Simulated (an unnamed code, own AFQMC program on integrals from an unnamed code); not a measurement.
**CH₄BrOSn (doublet): quantum Monte Carlo beside coupled cluster as a fragment species, def2-SVP**

How near does AFQMC come to the top of the ladder for CH₄BrOSn (doublet)?

Method: def2-SVP, frozen cores; program: unnamed code, Gaussian basis, and an in-house AFQMC program on its integrals; all values are calculated.

The runs, in order: PBE (unrestricted); CCSD(T) on UHF; r2SCAN (unrestricted); CCSD(T) on UHF; PBE0 (unrestricted); B3LYP (unrestricted); wB97M-V (unrestricted); B2PLYP (unrestricted); CCSD(T) on UHF; Phaseless AFQMC, CISD trial on UHF.

## Step 1: What is computed

The geometry is a PBE0/def2-SVP stationary point (not a proven minimum). No spin-orbit coupling is included. Elements past krypton take def2 core potentials. The filled d shell of Br counts as core when cores are frozen.

8 atoms, charge 0, spin multiplicity 2.

Atoms are counted from 1 here; the program's logs count them from 0.

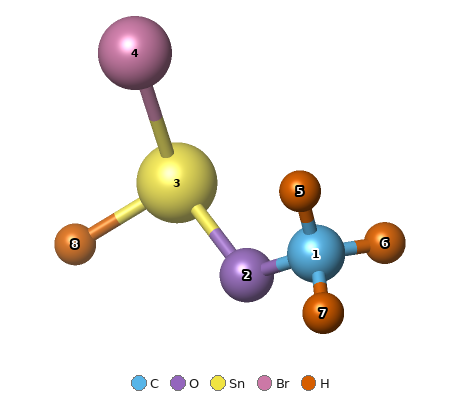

The geometry (carbon blue, oxygen purple, tin yellow, bromine pink, hydrogen orange); atoms are numbered from 1 in the order of the file.

Geometry (Å):

```xyz
8

C    -1.42618   -0.23384    0.16976
O    -0.19919   -0.89255    0.05864
Sn    1.57654   -0.00333   -0.12791
Br    1.21902    1.83859   -1.82719
H    -1.50969    0.64625   -0.49504
H    -1.63019    0.09767    1.20568
H    -2.22583   -0.94192   -0.10956
H     2.51713   -1.26119   -0.89297
```

## Step 2: PBE (unrestricted)

in.yaml reads:

```yaml
crystal:
  periodic: [false, false, false]
  atoms:
    - {symbol: C, position_ang: [-1.426178, -0.233836, 0.169765]}
    - {symbol: O, position_ang: [-0.199193, -0.892549, 0.058639]}
    - {symbol: Sn, position_ang: [1.576540, -0.003329, -0.127912]}
    - {symbol: Br, position_ang: [1.219016, 1.838592, -1.827193]}
    - {symbol: H, position_ang: [-1.509686, 0.646251, -0.495044]}
    - {symbol: H, position_ang: [-1.630192, 0.097673, 1.205680]}
    - {symbol: H, position_ang: [-2.225831, -0.941917, -0.109565]}
    - {symbol: H, position_ang: [2.517125, -1.261186, -0.892970]}
basis:
  gaussian: {orbitals: def2-SVP}
magnetization: {spin_polarized: true, initial_magnetization: 1}
hamiltonian: {xc: {name: PBE}}
output: {orbitals: {seedname: orbitals}}
```

On the command line:

```sh
> dft run in.yaml --threads 1 --pin off --events-out ev --progress --plain --max-ram 5632MiB --backend cpu
```

The program printed:

```text
Functional definition: PBE
  name "PBE"
  cite "Perdew, Burke & Ernzerhof, Phys. Rev. Lett. 77, 3865 (1996) doi:10.1103/PhysRevLett.77.3865"
  parent pbe
  parameter kappa = 0.804
  parameter beta = 0.06672455060314922
  exchange = pbe_x(kappa = kappa, mu = beta*pi^2/3)
  correlation = pbe_c(beta = beta)
1169 factors; their error is unknown
mean field evaluation 1: about -78994.4394 eV, gradient 4.1e1 eV
mean field evaluation 2: about -78858.2871 eV, gradient 1.5e2 eV
mean field evaluation 4: about -79000.7364 eV, gradient 1.9e1 eV
mean field evaluation 8: about -79002.2958 eV, gradient 1.5e-1 eV
mean field evaluation 16: about -79002.2216 eV, gradient 5.8e-4 eV
mean field -79002.22160392 eV, -2903.2780943149 hartree, gradient 6.7e-6 eV, S^2 0.752287; 1 other end points of the search recorded, 0 dependent functions left out
reference -79002.22164161 eV, -2903.2780957001 hartree; 38, 37 occupied and 68, 69 virtual orbitals, 1169 factors
Total energy: -79002.22164161 eV, -2903.2780957001 hartree
```

It took 4.4 s on 1 thread of AMD EPYC 7R13 (Zen 3), shared host; peak memory 1.6 GiB.

From the report: ⟨S²⟩ of the determinant 0.752 (pure doublet: 0.75).

## Step 3: CCSD(T) on UHF

in.yaml: that of step 2 with these lines changed.

```diff
@@ -14,3 +14,2 @@
 magnetization: {spin_polarized: true, initial_magnetization: 1}
-hamiltonian: {xc: {name: PBE}}
-output: {orbitals: {seedname: orbitals}}
+correlation: {method: ccsd_t, electrons: outside_noble_gas, hamiltonian_folder: ham}
```

On the command line:

```sh
> dft run in.yaml --threads 1 --pin off --events-out ev --progress --plain --max-ram 16896MiB --backend cuda --devices 0, --max-vram 18GiB
```

The program printed, cut to the lines that bear on the results:

```text
Functional definition: HF
  name "HF"
  cite "Fock, Z. Phys. 61, 126 (1930) doi:10.1007/BF01340294"
  parent pbe
[...]
1128 factors; integrals over basis functions are off by at most 1.1e-3 eV
[...]
mean field -78924.93396357 eV, -2900.4378259195 hartree, gradient 2.1e-6 eV, S^2 0.763976; 0 other end points of the search recorded, 0 dependent functions left out
25 core orbitals not correlated: weight in the atoms' cores, before any rotation towards them, 0.852 or more for the frozen orbitals, at most 0.146 for the correlated occupied ones
reference -78924.93396357 eV, -2900.4378259195 hartree; 13, 12 occupied and 68, 69 virtual orbitals, 1128 factors
second order -14.08383464 eV of doubles, -0.00000000 eV of singles
cycle   1  -14.64050394 eV  change   -5.6e-1 eV  update   1.1e-1
[...]
cycle  13  -15.16710956 eV  change   -9.1e-6 eV  update   1.7e-5
perturbative correction -0.40925223 eV, -0.0150397421 hartree
Total energy: -78940.51032536 eV, -2901.0102466571 hartree
```

Run time: 7.5 s. Hardware: 1 × NVIDIA H100 80GB HBM3 with 1 thread of AMD EPYC 7R13 (Zen 3), shared host; peak host memory 1.6 GiB.

From the report: ⟨S²⟩ of the determinant 0.764 (pure doublet: 0.75); correlation -15.5764 eV; T1 0.018; largest double amplitude 0.02.

This run also writes the integrals to the folder ham.

## Step 4: r2SCAN (unrestricted)

in.yaml: that of step 3 with these lines changed.

```diff
@@ -14,2 +14,2 @@
 magnetization: {spin_polarized: true, initial_magnetization: 1}
-correlation: {method: ccsd_t, electrons: outside_noble_gas, hamiltonian_folder: ham}
+hamiltonian: {xc: {name: r2SCAN}}
```

On the command line:

```sh
> dft run in.yaml --threads 1 --pin off --events-out ev --progress --plain --max-ram 5632MiB --backend cpu
```

The program printed:

```text
Functional definition: r2SCAN
  name "r2SCAN"
  cite "Furness, Kaplan, Ning, Perdew & Sun, J. Phys. Chem. Lett. 11, 8208 (2020) doi:10.1021/acs.jpclett.0c02405"
  cite "Furness, Kaplan, Ning, Perdew & Sun, J. Phys. Chem. Lett. 11, 9248 (2020) doi:10.1021/acs.jpclett.0c03077"
  parent r2scan
  parameter k0 = 0.174
  parameter k1 = 0.065
  parameter a1 = 4.9479
  exchange = r2scan_x(k0 = k0, k1 = k1, a1 = a1)
  correlation = r2scan_c
1169 factors; their error is unknown
mean field evaluation 1: about -79010.3963 eV, gradient 3.7e1 eV
mean field evaluation 2: about -78909.0456 eV, gradient 1.3e2 eV
mean field evaluation 4: about -79016.1146 eV, gradient 1.3e1 eV
mean field evaluation 8: about -79016.8725 eV, gradient 1.2e-1 eV
mean field evaluation 16: about -79016.8009 eV, gradient 1.0e-3 eV
mean field -79016.80089732 eV, -2903.8138734653 hartree, gradient 8.2e-5 eV, S^2 0.755658; 0 other end points of the search recorded, 0 dependent functions left out
reference -79016.80091010 eV, -2903.8138739347 hartree; 38, 37 occupied and 68, 69 virtual orbitals, 1169 factors
Total energy: -79016.80091010 eV, -2903.8138739347 hartree
```

Wall time 9 s (1 thread of AMD EPYC 7R13 (Zen 3), shared host); peak memory 1.6 GiB.

From the report: ⟨S²⟩ of the determinant 0.756 (pure doublet: 0.75).

## Step 5: CCSD(T) on UHF

in.yaml: that of step 4 with these lines changed.

```diff
@@ -12,4 +12,4 @@
 basis:
-  gaussian: {orbitals: def2-SVP}
+  gaussian: {orbitals: def2-TZVPP}
 magnetization: {spin_polarized: true, initial_magnetization: 1}
-hamiltonian: {xc: {name: r2SCAN}}
+correlation: {method: ccsd_t, electrons: outside_noble_gas}
```

On the command line:

```sh
> dft run in.yaml --threads 1 --pin off --events-out ev --progress --plain --max-ram 16896MiB --backend cuda --devices 0, --max-vram 18GiB
```

The program printed, cut to the lines that bear on the results:

```text
Functional definition: HF
  name "HF"
  cite "Fock, Z. Phys. 61, 126 (1930) doi:10.1007/BF01340294"
  parent pbe
[...]
1498 factors; integrals over basis functions are off by at most 9.0e-4 eV
[...]
mean field -78937.62334894 eV, -2900.9041522308 hartree, gradient 2.7e-6 eV, S^2 0.765114; 0 other end points of the search recorded, 0 dependent functions left out
25 core orbitals not correlated: weight in the atoms' cores, before any rotation towards them, 0.764 or more for the frozen orbitals, at most 0.234 for the correlated occupied ones
reference -78937.62334894 eV, -2900.9041522308 hartree; 13, 12 occupied and 178, 179 virtual orbitals, 1498 factors
second order -18.03193967 eV of doubles, -0.00000000 eV of singles
cycle   1  -18.42529838 eV  change   -3.9e-1 eV  update   1.1e-1
[...]
cycle  13  -19.02386509 eV  change   -8.9e-6 eV  update   1.6e-5
perturbative correction -0.76097039 eV, -0.0279651459 hartree
Total energy: -78957.40818442 eV, -2901.6312315240 hartree
```

Wall time 12 s (1 × NVIDIA H100 80GB HBM3 with 1 thread of AMD EPYC 7R13 (Zen 3), shared host); peak host memory 1.6 GiB.

From the report: ⟨S²⟩ of the determinant 0.765 (pure doublet: 0.75); correlation -19.7848 eV; T1 0.017; largest double amplitude 0.02.

## Step 6: PBE0 (unrestricted)

in.yaml: that of step 5 with these lines changed.

```diff
@@ -12,4 +12,5 @@
 basis:
-  gaussian: {orbitals: def2-TZVPP}
+  gaussian: {orbitals: def2-SVP}
 magnetization: {spin_polarized: true, initial_magnetization: 1}
-correlation: {method: ccsd_t, electrons: outside_noble_gas}
+hamiltonian: {xc: {name: PBE0}}
+output: {orbitals: {seedname: orbitals}}
```

On the command line:

```sh
> dft run in.yaml --threads 1 --pin off --events-out ev --progress --plain --max-ram 5632MiB --backend cpu
```

The program printed:

```text
Functional definition: PBE0
  name "PBE0"
  cite "Adamo & Barone, J. Chem. Phys. 110, 6158 (1999) doi:10.1063/1.478522"
  cite "Perdew, Burke & Ernzerhof, Phys. Rev. Lett. 77, 3865 (1996) doi:10.1103/PhysRevLett.77.3865"
  parent pbe
  parameter a = 0.25
  parameter kappa = 0.804
  parameter beta = 0.06672455060314922
  exchange = (1 - a)*pbe_x(kappa = kappa, mu = beta*pi^2/3) + a*exact_x
  correlation = pbe_c(beta = beta)
1128 factors; integrals over basis functions are off by at most 1.1e-3 eV
mean field evaluation 1: about -78999.7074 eV, gradient 3.4e1 eV
mean field evaluation 2: about -78957.6904 eV, gradient 9.8e1 eV
mean field evaluation 4: about -79004.7312 eV, gradient 6.6e0 eV
mean field evaluation 8: about -79004.9870 eV, gradient 4.6e-1 eV
mean field evaluation 16: about -79004.9885 eV, gradient 6.8e-4 eV
mean field -79004.98850947 eV, -2903.3797762185 hartree, gradient 3.8e-5 eV, S^2 0.755322; 0 other end points of the search recorded, 0 dependent functions left out
reference -79004.98853837 eV, -2903.3797772803 hartree; 38, 37 occupied and 68, 69 virtual orbitals, 1128 factors
Total energy: -79004.98853837 eV, -2903.3797772803 hartree
```

It took 6.5 s on 1 thread of AMD EPYC 7R13 (Zen 3), shared host; peak memory 1.6 GiB.

From the report: ⟨S²⟩ of the determinant 0.755 (pure doublet: 0.75).

## Step 7: B3LYP (unrestricted)

in.yaml: that of step 6 with these lines changed.

```diff
@@ -14,3 +14,2 @@
 magnetization: {spin_polarized: true, initial_magnetization: 1}
-hamiltonian: {xc: {name: PBE0}}
-output: {orbitals: {seedname: orbitals}}
+hamiltonian: {xc: {name: B3LYP}}
```

The command is unchanged.

The program printed, cut to the lines that bear on the results:

```text
Functional definition: B3LYP
  name "B3LYP"
  cite "Stephens, Devlin, Chabalowski & Frisch, J. Phys. Chem. 98, 11623 (1994) doi:10.1021/j100096a001"
  cite "Becke, Phys. Rev. A 38, 3098 (1988) doi:10.1103/PhysRevA.38.3098"
  cite "Lee, Yang & Parr, Phys. Rev. B 37, 785 (1988) doi:10.1103/PhysRevB.37.785"
  cite "Vosko, Wilk & Nusair, Can. J. Phys. 58, 1200 (1980) doi:10.1139/p80-159"
[...]
1128 factors; integrals over basis functions are off by at most 1.1e-3 eV
[...]
mean field -79019.24679136 eV, -2903.9037584134 hartree, gradient 7.3e-5 eV, S^2 0.754805; 0 other end points of the search recorded, 0 dependent functions left out
reference -79019.24704655 eV, -2903.9037677913 hartree; 38, 37 occupied and 68, 69 virtual orbitals, 1128 factors
Total energy: -79019.24704655 eV, -2903.9037677913 hartree
```

Wall time 6 s (1 thread of AMD EPYC 7R13 (Zen 3), shared host); peak memory 1.6 GiB.

From the report: ⟨S²⟩ of the determinant 0.755 (pure doublet: 0.75).

## Step 8: wB97M-V (unrestricted)

in.yaml: that of step 7 with these lines changed.

```diff
@@ -14,2 +14,3 @@
 magnetization: {spin_polarized: true, initial_magnetization: 1}
-hamiltonian: {xc: {name: B3LYP}}
+hamiltonian: {xc: {name: wB97M-V}}
+output: {orbitals: {seedname: orbitals}}
```

The command is unchanged.

The program printed, cut to the lines that bear on the results:

```text
Functional definition: wB97M-V
  name "wB97M-V"
  cite "Mardirossian & Head-Gordon, J. Chem. Phys. 144, 214110 (2016) doi:10.1063/1.4952647"
  cite "Becke, J. Chem. Phys. 107, 8554 (1997) doi:10.1063/1.475007"
  cite "Vydrov & Van Voorhis, J. Chem. Phys. 133, 244103 (2010) doi:10.1063/1.3521275"
  # Of w^i u^j: cxij and so on, Table III.
[...]
  gx(w, u) = 1 - cx + cx01*u + cx10*w
  gss(w, u) = css00 + css04*u^4 + css10*w + css20*w^2 + css43*w^4*u^3
  gos(w, u) = cos00 + cos10*w + (cos20 + cos21*u)*w^2 + (cos60 + cos61*u)*w^6
[...]
      + integral(e_c_pw_mod_opposite_spin*gos(b97_w_opposite, b97_u_opposite)) + vv10(b, c)
1128 factors; integrals over basis functions are off by at most 1.1e-3 eV
263 factors; integrals over basis functions are off by at most 6.8e-6 eV
[...]
mean field -79009.77406322 eV, -2903.5556420750 hartree, gradient 8.2e-5 eV, S^2 0.756178; 0 other end points of the search recorded, 0 dependent functions left out
reference -79009.77410667 eV, -2903.5556436719 hartree; 38, 37 occupied and 68, 69 virtual orbitals, 1128 factors
Total energy: -79009.77410667 eV, -2903.5556436719 hartree
```

Wall time 23 s (1 thread of AMD EPYC 7R13 (Zen 3), shared host); peak memory 1.6 GiB.

From the report: ⟨S²⟩ of the determinant 0.756 (pure doublet: 0.75).

## Step 9: B2PLYP (unrestricted)

in.yaml: that of step 8 with these lines changed.

```diff
@@ -14,3 +14,3 @@
 magnetization: {spin_polarized: true, initial_magnetization: 1}
-hamiltonian: {xc: {name: wB97M-V}}
-output: {orbitals: {seedname: orbitals}}
+hamiltonian: {xc: {name: B2PLYP}}
+correlation: {electrons: outside_noble_gas}
```

Same command.

The program printed, cut to the lines that bear on the results:

```text
Functional definition: B2PLYP
  name "B2PLYP"
  cite "Grimme, J. Chem. Phys. 124, 034108 (2006) doi:10.1063/1.2148954"
  cite "Becke, Phys. Rev. A 38, 3098 (1988) doi:10.1103/PhysRevA.38.3098"
  cite "Lee, Yang & Parr, Phys. Rev. B 37, 785 (1988) doi:10.1103/PhysRevB.37.785"
[...]
1128 factors; integrals over basis functions are off by at most 1.1e-3 eV
[...]
mean field -78989.07839990 eV, -2902.7950904759 hartree, gradient 6.4e-6 eV, S^2 0.760085; 1 other end points of the search recorded, 0 dependent functions left out
25 core orbitals not correlated: weight in the atoms' cores, before any rotation towards them, 0.872 or more for the frozen orbitals, at most 0.126 for the correlated occupied ones
reference -78989.07856344 eV, -2902.7950964861 hartree; 13, 12 occupied and 68, 69 virtual orbitals, 1128 factors
second order -17.52377850 eV of doubles, -0.00000000 eV of singles
Total energy: -78993.80998364 eV, -2902.9689729712 hartree
```

Run time: 9 s. Hardware: 1 thread of AMD EPYC 7R13 (Zen 3), shared host; peak memory 1.6 GiB.

From the report: ⟨S²⟩ of the determinant 0.760 (pure doublet: 0.75).

## Step 10: CCSD(T) on UHF

in.yaml: that of step 9 with these lines changed.

```diff
@@ -12,5 +12,4 @@
 basis:
-  gaussian: {orbitals: def2-SVP}
+  gaussian: {orbitals: "def2-QZVPP.json"}
 magnetization: {spin_polarized: true, initial_magnetization: 1}
-hamiltonian: {xc: {name: B2PLYP}}
-correlation: {electrons: outside_noble_gas}
+correlation: {method: ccsd_t, electrons: outside_noble_gas}
```

On the command line:

```sh
> dft run in.yaml --threads 1 --pin off --events-out ev --progress --plain --max-ram 16896MiB --backend cuda --devices 0, --max-vram 18GiB
```

The program printed, cut to the lines that bear on the results:

```text
Functional definition: HF
  name "HF"
  cite "Fock, Z. Phys. 61, 126 (1930) doi:10.1007/BF01340294"
  parent pbe
[...]
2527 factors; integrals over basis functions are off by at most 8.0e-4 eV
[...]
mean field -78939.18876424 eV, -2900.9616801821 hartree, gradient 2.3e-6 eV, S^2 0.765250; 0 other end points of the search recorded, 0 dependent functions left out
25 core orbitals not correlated: weight in the atoms' cores, before any rotation towards them, 0.760 or more for the frozen orbitals, at most 0.238 for the correlated occupied ones
reference -78939.18876424 eV, -2900.9616801821 hartree; 13, 12 occupied and 367, 368 virtual orbitals, 2527 factors
second order -19.55012343 eV of doubles, -0.00000000 eV of singles
cycle   1  -19.75075230 eV  change   -2.0e-1 eV  update   1.1e-1
[...]
cycle  13  -20.36594567 eV  change   -7.8e-6 eV  update   1.6e-5
perturbative correction -0.87665099 eV, -0.0322163298 hartree
Total energy: -78960.43136091 eV, -2901.7423312107 hartree
```

Run time: 2 min. Hardware: 1 × NVIDIA H100 80GB HBM3 with 1 thread of AMD EPYC 7R13 (Zen 3), shared host; peak host memory 2 GiB.

From the report: ⟨S²⟩ of the determinant 0.765 (pure doublet: 0.75); correlation -21.2426 eV; T1 0.016; largest double amplitude 0.01.

## Step 11: Phaseless AFQMC, CISD trial on UHF

It reads the integrals that the CCSD(T) run on this determinant wrote.

On the command line:

```sh
> afqmc ham --method phaseless --trial cisd --walkers 2300 --populations 20 --least-time 60 --time-step 0.005 --steps-per-block 50 --equilibration-blocks 28 --max-blocks 4000 --target-error 0.0003 --factor-cut 1e-05 --start spin_pure --seed 2593 --release-times 0.21,0.42,0.63,0.9 --release-step 0.03 --release-every 5 --taylor-order 6
```

The program printed:

```text
orbitals 81  electrons 13 12  factors 700 of 1128
reference energy -2900.43782592 Eh
CCSD correlation -0.55738108 Eh in 16 cycles, weight of the determinant in the CISD state 0.8029
energy of the start -2900.993924 Eh
 block  time / (1/Eh)  mean weight  energy / Eh
     1     0.250  0.9998  -2900.976345
     2     0.500  1.0006  -2900.986146
     3     0.750  1.0002  -2900.994341
     4     1.000  0.9998  -2900.999655
     5     1.250  0.9999  -2901.003555
     6     1.500  0.9998  -2901.005827
     7     1.750  0.9997  -2901.006583
     8     2.000  1.0001  -2901.008003
     9     2.250  1.0003  -2901.007410
    10     2.500  0.9995  -2901.009093
    11     2.750  1.0002  -2901.009288
    13     3.250  1.0000  -2901.010952
    15     3.750  0.9999  -2901.010409
    17     4.250  0.9995  -2901.010609
    19     4.750  1.0005  -2901.011173
    21     5.250  1.0002  -2901.011710
    23     5.750  0.9999  -2901.013660
    25     6.250  0.9997  -2901.011399
    27     6.750  1.0009  -2901.012257
    29     7.250  1.0002  -2901.014637
    31     7.750  1.0003  -2901.014558
    33     8.250  0.9998  -2901.012717
    35     8.750  1.0001  -2901.011809
    37     9.250  1.0001  -2901.013394
    39     9.750  1.0005  -2901.013238
    41    10.250  0.9995  -2901.014425
    43    10.750  1.0000  -2901.016057
    45    11.250  0.9992  -2901.015683
    47    11.750  1.0003  -2901.013233
    49    12.250  1.0001  -2901.013865
    51    12.750  1.0000  -2901.013592
    53    13.250  1.0000  -2901.014041
    55    13.750  1.0004  -2901.013758
    57    14.250  1.0000  -2901.011388
    59    14.750  0.9997  -2901.013196
    61    15.250  0.9999  -2901.012044
    63    15.750  1.0003  -2901.012782
    65    16.250  1.0005  -2901.011626
    67    16.750  1.0000  -2901.013909
    69    17.250  0.9994  -2901.011161
    71    17.750  0.9995  -2901.012085
    73    18.250  1.0003  -2901.011556
    75    18.750  0.9998  -2901.013033
    77    19.250  1.0011  -2901.015618
    79    19.750  1.0003  -2901.013638
    81    20.250  0.9993  -2901.016201
    83    20.750  1.0002  -2901.012605
    85    21.250  1.0003  -2901.012885
    87    21.750  0.9996  -2901.012014
    89    22.250  1.0004  -2901.012064
    91    22.750  0.9998  -2901.012814
    93    23.250  1.0000  -2901.009802
    95    23.750  1.0001  -2901.010472
    97    24.250  0.9998  -2901.009605
    99    24.750  1.0003  -2901.012382
   101    25.250  1.0002  -2901.013150
   103    25.750  0.9997  -2901.012515
   105    26.250  0.9998  -2901.011738
   107    26.750  0.9995  -2901.013982
error from the spread of 20 populations
released: time / (1/Eh)  energy / Eh  error  mean overlap
  0.21  -2901.013496  0.000321  0.9974
  0.42  -2901.013523  0.000377  0.9980
  0.63  -2901.013902  0.000437  0.9943
  0.90  -2901.012821  0.000372  0.9963
energy -2901.012825 +/- 0.000272 Eh
```

Hardware: 1 × NVIDIA H100 80GB HBM3 with 2 threads of AMD EPYC 7R13 (Zen 3), shared host.

Energy -78940.5805 ± 0.0074 eV. Caveats: constraint bias not in the error.

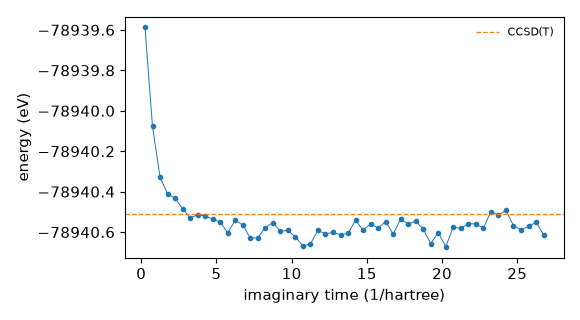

Block energies along the walk.

## Step 12: AFQMC on the ladder

On the UHF determinant, counted from CCSD(T) (a yardstick, not exact):

| level | energy (eV) | from CCSD(T) (meV) | statistical error (meV) |
| --- | --- | --- | --- |
| HF | -78924.9340 | +15576.4 |  |
| MP2 | -78939.0178 | +1492.5 |  |
| CCSD | -78940.1011 | +409.3 |  |
| CCSD(T) | -78940.5103 | 0.0 |  |
| Phaseless AFQMC, CISD trial, step 0.005, 2300 walkers | -78940.5805 | -70.1 | 7.4 |

The functionals' totals stand on their own zeros and serve differences with other points: PBE -79002.222 eV; r2SCAN -79016.801 eV; PBE0 -79004.989 eV; B3LYP -79019.247 eV; wB97M-V -79009.774 eV; B2PLYP -78993.810 eV.

## Step 13: What came out

| quantity | value |
| --- | --- |
| Phaseless AFQMC, CISD trial on UHF from CCSD(T) | -70.1 ± 7.4 meV |

On UHF the phaseless walk with the CISD trial lies -70.1 meV from CCSD(T), 9 times its error bar. Error bars are statistical and leave out the constraint, the time step and what remains of the start.
